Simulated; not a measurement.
C$_{2}$H$_{6}$FMoNO: molecular dynamics (part 1 of 2)

C$_{2}$H$_{6}$FMoNO, SMILES C[N]=[Mo]([CH3])(=[O])[F], computed with RKS r2SCAN-d4/def2-SVP.

The geometry comes from this level: PBE0-D4/def2-TZVP. Figures and captions count atoms from 1; the log counts them from 0 in places.

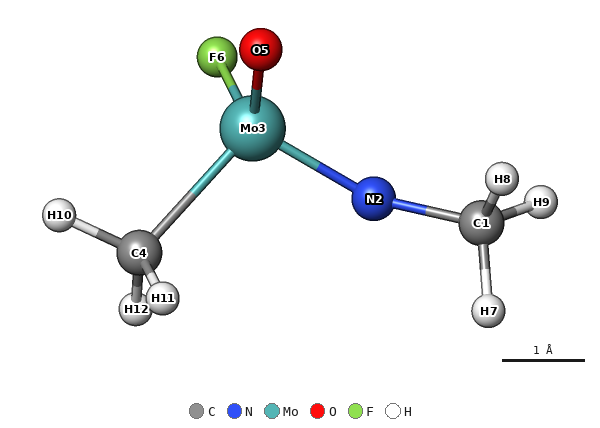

Fig. 1: The input geometry (ball-and-stick view, seen at a tilt; atoms are numbered from 1 in the order of the input). Sticks mark near contacts. Bond lengths as drawn: C–H 1.09 to 1.10 Å, C–Mo 2.10 Å, C–N 1.42 Å, F–Mo 1.86 Å, Mo–N 1.72 Å and Mo–O 1.68 Å.

The input
```yaml
crystal:
  periodic: [false, false, false]
  atoms:
    - {symbol: C, position_ang: [-0.989591, -0.747585, 1.841809]}
    - {symbol: N, position_ang: [-0.150688, -0.012191, 0.965732]}
    - {symbol: Mo, position_ang: [0.086851, 1.035235, -0.375117]}
    - {symbol: C, position_ang: [1.126055, -0.181067, -1.741958]}
    - {symbol: O, position_ang: [-1.413655, 1.335674, -1.057754]}
    - {symbol: F, position_ang: [1.086338, 2.535548, 0.101945]}
    - {symbol: H, position_ang: [-0.689492, -1.800634, 1.834725]}
    - {symbol: H, position_ang: [-2.040942, -0.682441, 1.538971]}
    - {symbol: H, position_ang: [-0.887690, -0.377847, 2.866954]}
    - {symbol: H, position_ang: [1.284154, 0.387140, -2.663936]}
    - {symbol: H, position_ang: [0.575450, -1.093611, -1.974409]}
    - {symbol: H, position_ang: [2.090112, -0.453525, -1.303061]}
basis:
  gaussian: {orbitals: def2-SVP}
hamiltonian: {xc: {name: r2SCAN}, dispersion: d4}
md: {timestep: 1 fs, n_steps: 50, ensemble: nvt_langevin, temperature: 1500, initial_velocities: maxwell_boltzmann, friction: 0.01, seed: 752}
```

Hardware: 4 threads of Arm Neoverse V2, 23 GiB of memory available, shared host.

Command:
```bash
dft run in.yaml --threads 4 --pin off --events-out ev --progress --plain --max-ram 11315MiB
```

Log
```
Functional definition: r2SCAN
  name "r2SCAN"
  cite "Furness, Kaplan, Ning, Perdew & Sun, J. Phys. Chem. Lett. 11, 8208 (2020) doi:10.1021/acs.jpclett.0c02405"
  cite "Furness, Kaplan, Ning, Perdew & Sun, J. Phys. Chem. Lett. 11, 9248 (2020) doi:10.1021/acs.jpclett.0c03077"
  parent r2scan
  parameter k0 = 0.174
  parameter k1 = 0.065
  parameter a1 = 4.9479
  exchange = r2scan_x(k0 = k0, k1 = k1, a1 = a1)
  correlation = r2scan_c
1430 factors; their error is unknown
mean field evaluation 1: about -10254.3784 eV, gradient 1.0e2 eV
mean field evaluation 2: about -10038.4575 eV, gradient 3.0e2 eV
mean field evaluation 4: about -10273.4880 eV, gradient 3.1e1 eV
mean field evaluation 8: about -10275.2733 eV, gradient 2.6e0 eV
mean field evaluation 16: about -10275.2340 eV, gradient 5.5e-3 eV
mean field -10275.23397414 eV, -377.6078837461 hartree, gradient 2.7e-5 eV, S^2 0.000000; 0 other end points of the search recorded, 0 dependent functions left out
the calculation of the forces begins
reference -10275.23399931 eV, -377.6078846707 hartree; 28, 28 occupied and 103, 103 virtual orbitals, 1430 factors
md step     0: t =     0.00 fs  T =  1375.0 K  F+E_penalty+E_count = -10275.30550324 eV  E_kin = 2.132790 eV  (34 SCF iters)
these checks for a lower state are left out or cut short: starts, cluster_reference, orbital_swaps, neighbouring_geometries, increment
1430 factors; their error is unknown
mean field -10274.98288504 eV, -377.5986563916 hartree, gradient 2.4e-5 eV, S^2 0.000000; 0 other end points of the search recorded, 0 dependent functions left out
the calculation of the forces begins
reference -10274.98291018 eV, -377.5986573154 hartree; 28, 28 occupied and 103, 103 virtual orbitals, 1430 factors
md step     1: t =     1.00 fs  T =  1309.3 K  F+E_penalty+E_count = -10275.05425321 eV  E_kin = 2.030837 eV  (36 SCF iters, 7 dispersion substeps)
[... from here on the SCF iterations and repeated set-up lines of each step are left out, up to the last step ...]
md step     2: t =     2.00 fs  T =  1057.4 K  F+E_penalty+E_count = -10274.67269715 eV  E_kin = 1.640192 eV  (35 SCF iters, 7 dispersion substeps)
md step     3: t =     3.00 fs  T =   886.1 K  F+E_penalty+E_count = -10274.58337216 eV  E_kin = 1.374371 eV  (36 SCF iters, 7 dispersion substeps)
md step     4: t =     4.00 fs  T =   937.0 K  F+E_penalty+E_count = -10274.66886235 eV  E_kin = 1.453448 eV  (36 SCF iters, 7 dispersion substeps)
md step     5: t =     5.00 fs  T =   912.6 K  F+E_penalty+E_count = -10274.63983032 eV  E_kin = 1.415547 eV  (36 SCF iters, 7 dispersion substeps)
md step     6: t =     6.00 fs  T =   882.6 K  F+E_penalty+E_count = -10274.49413680 eV  E_kin = 1.368997 eV  (36 SCF iters, 7 dispersion substeps)
md step     7: t =     7.00 fs  T =   780.3 K  F+E_penalty+E_count = -10274.33455281 eV  E_kin = 1.210300 eV  (36 SCF iters, 7 dispersion substeps)
md step     8: t =     8.00 fs  T =   764.5 K  F+E_penalty+E_count = -10274.28702320 eV  E_kin = 1.185823 eV  (35 SCF iters, 7 dispersion substeps)
md step     9: t =     9.00 fs  T =   887.1 K  F+E_penalty+E_count = -10274.45749536 eV  E_kin = 1.376006 eV  (36 SCF iters, 7 dispersion substeps)
md step    10: t =    10.00 fs  T =  1084.4 K  F+E_penalty+E_count = -10274.78542932 eV  E_kin = 1.682094 eV  (37 SCF iters, 7 dispersion substeps)
md step    11: t =    11.00 fs  T =  1182.4 K  F+E_penalty+E_count = -10274.91258217 eV  E_kin = 1.834116 eV  (37 SCF iters, 7 dispersion substeps)
md step    12: t =    12.00 fs  T =  1149.3 K  F+E_penalty+E_count = -10274.67285012 eV  E_kin = 1.782631 eV  (36 SCF iters, 7 dispersion substeps)
md step    13: t =    13.00 fs  T =   931.7 K  F+E_penalty+E_count = -10274.41011346 eV  E_kin = 1.445163 eV  (37 SCF iters, 7 dispersion substeps)
md step    14: t =    14.00 fs  T =   951.5 K  F+E_penalty+E_count = -10274.41568570 eV  E_kin = 1.475944 eV  (36 SCF iters, 7 dispersion substeps)
md step    15: t =    15.00 fs  T =  1018.3 K  F+E_penalty+E_count = -10274.50940636 eV  E_kin = 1.579492 eV  (36 SCF iters, 7 dispersion substeps)
md step    16: t =    16.00 fs  T =   948.7 K  F+E_penalty+E_count = -10274.47061687 eV  E_kin = 1.471488 eV  (36 SCF iters, 7 dispersion substeps)
md step    17: t =    17.00 fs  T =   859.2 K  F+E_penalty+E_count = -10274.29355782 eV  E_kin = 1.332740 eV  (36 SCF iters, 7 dispersion substeps)
md step    18: t =    18.00 fs  T =   737.7 K  F+E_penalty+E_count = -10274.07027685 eV  E_kin = 1.144197 eV  (36 SCF iters, 7 dispersion substeps)
md step    19: t =    19.00 fs  T =   736.2 K  F+E_penalty+E_count = -10273.92508570 eV  E_kin = 1.141951 eV  (37 SCF iters, 7 dispersion substeps)
md step    20: t =    20.00 fs  T =   847.4 K  F+E_penalty+E_count = -10274.07719114 eV  E_kin = 1.314356 eV  (37 SCF iters, 7 dispersion substeps)
md step    21: t =    21.00 fs  T =  1039.9 K  F+E_penalty+E_count = -10274.38987813 eV  E_kin = 1.612962 eV  (37 SCF iters, 7 dispersion substeps)
md step    22: t =    22.00 fs  T =  1060.5 K  F+E_penalty+E_count = -10274.37757218 eV  E_kin = 1.644906 eV  (37 SCF iters, 7 dispersion substeps)
md step    23: t =    23.00 fs  T =   930.6 K  F+E_penalty+E_count = -10274.09956388 eV  E_kin = 1.443431 eV  (37 SCF iters, 7 dispersion substeps)
md step    24: t =    24.00 fs  T =   773.9 K  F+E_penalty+E_count = -10273.99923746 eV  E_kin = 1.200402 eV  (36 SCF iters, 7 dispersion substeps)
md step    25: t =    25.00 fs  T =   894.2 K  F+E_penalty+E_count = -10274.17225830 eV  E_kin = 1.386993 eV  (36 SCF iters, 7 dispersion substeps)
md step    26: t =    26.00 fs  T =  1027.7 K  F+E_penalty+E_count = -10274.30635778 eV  E_kin = 1.594120 eV  (37 SCF iters, 7 dispersion substeps)
md step    27: t =    27.00 fs  T =   969.2 K  F+E_penalty+E_count = -10274.27119122 eV  E_kin = 1.503359 eV  (37 SCF iters, 7 dispersion substeps)
md step    28: t =    28.00 fs  T =   904.4 K  F+E_penalty+E_count = -10274.12054982 eV  E_kin = 1.402798 eV  (37 SCF iters, 7 dispersion substeps)
md step    29: t =    29.00 fs  T =   769.8 K  F+E_penalty+E_count = -10273.93733773 eV  E_kin = 1.193994 eV  (37 SCF iters, 7 dispersion substeps)
md step    30: t =    30.00 fs  T =   754.0 K  F+E_penalty+E_count = -10273.83539333 eV  E_kin = 1.169539 eV  (37 SCF iters, 7 dispersion substeps)
md step    31: t =    31.00 fs  T =   801.9 K  F+E_penalty+E_count = -10273.87551271 eV  E_kin = 1.243788 eV  (37 SCF iters, 7 dispersion substeps)
md step    32: t =    32.00 fs  T =   924.3 K  F+E_penalty+E_count = -10273.96229298 eV  E_kin = 1.433684 eV  (37 SCF iters, 7 dispersion substeps)
md step    33: t =    33.00 fs  T =   969.1 K  F+E_penalty+E_count = -10273.86881274 eV  E_kin = 1.503128 eV  (37 SCF iters, 7 dispersion substeps)
md step    34: t =    34.00 fs  T =   887.4 K  F+E_penalty+E_count = -10273.62767399 eV  E_kin = 1.376536 eV  (37 SCF iters, 7 dispersion substeps)
md step    35: t =    35.00 fs  T =   821.2 K  F+E_penalty+E_count = -10273.54358531 eV  E_kin = 1.273805 eV  (37 SCF iters, 7 dispersion substeps)
md step    36: t =    36.00 fs  T =   919.2 K  F+E_penalty+E_count = -10273.75168360 eV  E_kin = 1.425778 eV  (37 SCF iters, 7 dispersion substeps)
md step    37: t =    37.00 fs  T =  1064.7 K  F+E_penalty+E_count = -10274.00440456 eV  E_kin = 1.651527 eV  (37 SCF iters, 7 dispersion substeps)
md step    38: t =    38.00 fs  T =  1111.7 K  F+E_penalty+E_count = -10274.07051509 eV  E_kin = 1.724410 eV  (37 SCF iters, 7 dispersion substeps)
md step    39: t =    39.00 fs  T =  1016.0 K  F+E_penalty+E_count = -10274.00066522 eV  E_kin = 1.575962 eV  (36 SCF iters, 7 dispersion substeps)
md step    40: t =    40.00 fs  T =   945.1 K  F+E_penalty+E_count = -10273.87802126 eV  E_kin = 1.465979 eV  (36 SCF iters, 7 dispersion substeps)
md step    41: t =    41.00 fs  T =   944.7 K  F+E_penalty+E_count = -10273.80753431 eV  E_kin = 1.465309 eV  (37 SCF iters, 7 dispersion substeps)
md step    42: t =    42.00 fs  T =   903.8 K  F+E_penalty+E_count = -10273.93149961 eV  E_kin = 1.401928 eV  (37 SCF iters, 7 dispersion substeps)
md step    43: t =    43.00 fs  T =   981.7 K  F+E_penalty+E_count = -10274.08899468 eV  E_kin = 1.522703 eV  (36 SCF iters, 7 dispersion substeps)
md step    44: t =    44.00 fs  T =  1015.1 K  F+E_penalty+E_count = -10274.05640061 eV  E_kin = 1.574487 eV  (36 SCF iters, 7 dispersion substeps)
md step    45: t =    45.00 fs  T =   886.8 K  F+E_penalty+E_count = -10273.82722785 eV  E_kin = 1.375555 eV  (36 SCF iters, 7 dispersion substeps)
md step    46: t =    46.00 fs  T =   759.3 K  F+E_penalty+E_count = -10273.69289263 eV  E_kin = 1.177734 eV  (37 SCF iters, 7 dispersion substeps)
md step    47: t =    47.00 fs  T =   863.4 K  F+E_penalty+E_count = -10273.90834575 eV  E_kin = 1.339312 eV  (37 SCF iters, 7 dispersion substeps)
md step    48: t =    48.00 fs  T =  1003.7 K  F+E_penalty+E_count = -10274.18457154 eV  E_kin = 1.556829 eV  (36 SCF iters, 7 dispersion substeps)
md step    49: t =    49.00 fs  T =   964.0 K  F+E_penalty+E_count = -10274.19470405 eV  E_kin = 1.495298 eV  (36 SCF iters, 7 dispersion substeps)
these checks for a lower state are left out or cut short: starts, cluster_reference, orbital_swaps, neighbouring_geometries, increment
1430 factors; their error is unknown
mean field -10273.89515386 eV, -377.5586830082 hartree, gradient 2.0e-5 eV, S^2 0.000000; 0 other end points of the search recorded, 0 dependent functions left out
the calculation of the forces begins
reference -10273.89517833 eV, -377.5586839073 hartree; 28, 28 occupied and 103, 103 virtual orbitals, 1430 factors
1430 factors; their error is unknown
mean field evaluation 448: about -10273.8952 eV, gradient 2.4e-5 eV
mean field -10273.89515386 eV, -377.5586830082 hartree, gradient 3.3e-5 eV, S^2 0.000000; 1 other end points of the search recorded, 0 dependent functions left out
the calculation of the forces begins
reference -10273.89517833 eV, -377.5586839073 hartree; 28, 28 occupied and 103, 103 virtual orbitals, 1430 factors
md step    50: t =    50.00 fs  T =   812.2 K  F+E_penalty+E_count = -10273.96673922 eV  E_kin = 1.259811 eV  (36 SCF iters, 7 dispersion substeps)
```

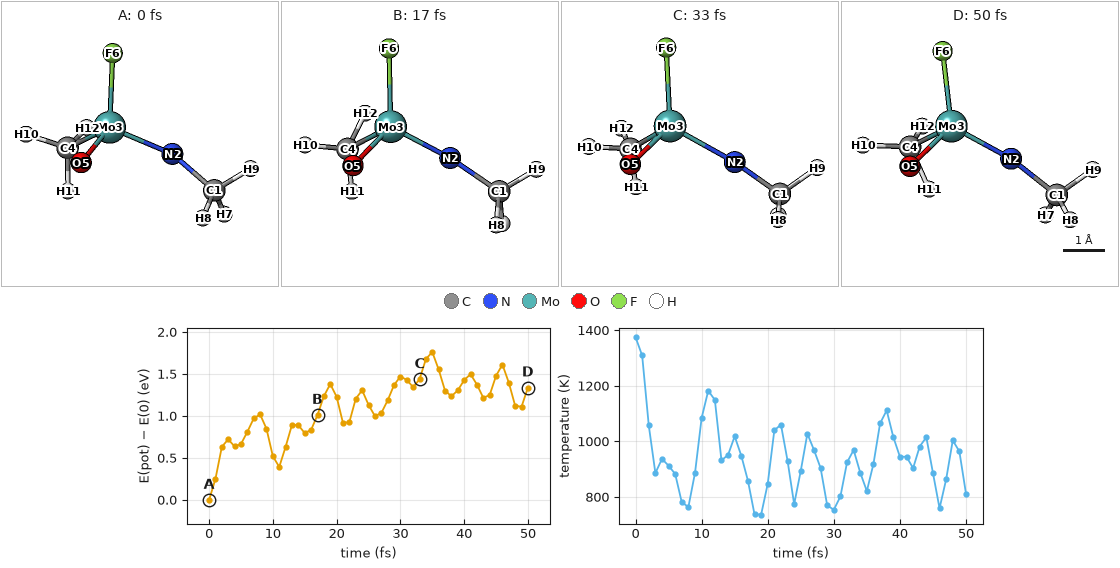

Fig. 2: Frames of the molecular dynamics (ball-and-stick, seen at a tilt) above the curves, on which the letters mark them. The trajectory kept here has 51 frames over 50 fs. The temperature starts at 1375 K, ranges from 736 to 1375 K and averages 920 K over the second half. The potential energy ends 1.339 eV above its first value. After an unweighted best fit of the last frame on the first, the root-mean-square displacement is 0.38 Å, and H11 has moved furthest (0.62 Å).

```
Total energy: -10273.96676369 eV, -377.5613146207 hartree
Atom 0 at    -0.867784    -0.776467     2.153216 Å, force     0.381265     0.781015    -0.192179 eV/Å
Atom 1 at    -0.317908     0.121625     1.141782 Å, force    -0.642763    -1.254176     2.148162 eV/Å
Atom 2 at     0.136700     1.040312    -0.215357 Å, force    -0.180066     0.778449    -3.023062 eV/Å
Atom 3 at     0.825281    -0.441115    -1.584926 Å, force    -4.826448     1.202641    -1.221319 eV/Å
Atom 4 at    -1.273782     1.318487    -1.143626 Å, force     0.468014     0.451302     0.713975 eV/Å
Atom 5 at     1.653803     2.157131    -0.288351 Å, force    -0.210658     0.252479     0.450540 eV/Å
Atom 6 at    -0.645155    -1.777850     1.653523 Å, force    -1.066031     0.595710     1.038549 eV/Å
Atom 7 at    -1.925122    -0.513432     2.587332 Å, force     1.318741    -0.740405    -1.513180 eV/Å
Atom 8 at    -0.232076    -0.677189     3.052480 Å, force     0.142658    -0.324150    -0.030400 eV/Å
Atom 9 at     0.604960     0.049718    -2.679816 Å, force     0.644061    -1.527711     2.635040 eV/Å
Atom 10 at     0.057345    -1.222642    -1.221984 Å, force     0.916558     0.686519    -1.359189 eV/Å
Atom 11 at     1.762699    -0.804815    -1.392225 Å, force     3.054670    -0.901673     0.353063 eV/Å
Dipole moment:     0.013957    -0.439907     0.506015 e Å
```

Trajectory as extended XYZ (Å, eV, eV/Å), 17 of the 51 frames kept, from step=0 to step=50
```
12
Properties=species:S:1:pos:R:3:forces:R:3 step=0 time_fs=0.0 energy=-10275.30550 temperature=1375.0
C    -0.9896   -0.7476    1.8418    0.1528   0.1258  -0.1209
N    -0.1507   -0.0122    0.9657   -0.0352  -0.3411   0.4250
Mo    0.0869    1.0352   -0.3751    0.7430   0.2353  -0.3003
C     1.1261   -0.1811   -1.7420   -0.1303   0.1894   0.1896
O    -1.4137    1.3357   -1.0578   -0.6955   0.1172  -0.2807
F     1.0863    2.5355    0.1019    0.0726   0.1166   0.0463
H    -0.6895   -1.8006    1.8347    0.0604  -0.3058   0.0208
H    -2.0409   -0.6824    1.5390   -0.3264  -0.0002  -0.0690
H    -0.8877   -0.3778    2.8670    0.0041   0.0803   0.3108
H     1.2842    0.3871   -2.6639    0.0402   0.1657  -0.2732
H     0.5755   -1.0936   -1.9744   -0.1656  -0.2923  -0.0771
H     2.0901   -0.4535   -1.3031    0.2799  -0.0909   0.1286
12
Properties=species:S:1:pos:R:3:forces:R:3 step=3 time_fs=3.0 energy=-10274.58337 temperature=886.1
C    -0.9902   -0.7707    1.8604    1.8225   3.1985   2.0383
N    -0.1786   -0.0401    0.9952    0.7506   1.7975  -1.9832
Mo    0.0886    1.0417   -0.3659   -0.6386  -1.1200   0.3831
C     1.0642   -0.1878   -1.7502    3.4498  -0.2239   2.2290
O    -1.4106    1.3207   -1.1057    0.3161   0.1299   0.3244
F     1.1240    2.5318    0.0753    0.0137   0.0786   0.0700
H    -0.6058   -1.7213    1.8323    0.2727  -3.2558   0.2229
H    -1.9980   -0.5776    1.7510   -2.9583  -0.3195  -1.0489
H    -0.8373   -0.3285    2.8797    0.3100  -0.5948  -0.0517
H     1.2643    0.3434   -2.6515   -0.1005   0.6815  -1.3171
H     0.7055   -1.1680   -1.9282   -1.0732  -1.2492  -0.4278
H     2.1727   -0.4685   -1.3455   -2.1647   0.8772  -0.4391
```

Time and hardware: the run behind this (12 atoms in its input) took 3.2 min of wall time on 4 threads of Arm Neoverse V2. The machine was shared with other jobs. The program was a development build.
